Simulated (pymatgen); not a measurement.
# Diffraction lines of ZnS

ZnS is hexagonal, space group P6₃mc (No. 186). The X-ray powder pattern was calculated from the crystal structure from 0° to 70° for Cu Kα radiation (1.5418 Å) (kinematic theory, neutral, spherical atoms, the atoms at rest). Lines under 0.5 % of the strongest are left out. Each line is drawn as a peak 0.20° wide.

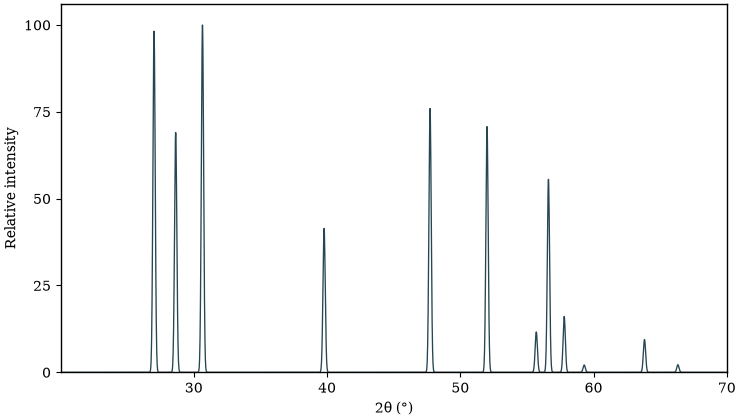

**What d belongs to the highest line, at 2θ = 30.65°?** d = λ / (2 sin θ) = 1.5418 / (2 × sin 15.325°) = 2.917 Å; the planes are (101).

**Where would the line at 39.78° stand with Co Kα radiation (1.79026 Å)?** The spacing stays at 2.266 Å, so sin θ = 1.79026 / (2 × 2.266) = 0.3950 and 2θ = 46.5°.

**(100) stands at 27.02° and (002) at 28.64°. What are a and c of this hexagonal cell?** (100) gives a = d√(4(h² + hk + k²)/3) = 3.300 × 1.155 = 3.81 Å; (002) gives c = 2d = 2 × 3.117 = 6.23 Å.

**How many lines reach a fifth of the strongest?** Seven: at 27.0°, 28.6°, 30.6°, 39.8°, 47.7°, 52.0° and 56.6°.

Run time: 1.4 s on 1 thread of Arm Neoverse V1, shared host (pymatgen, X-ray powder pattern, ZnS).
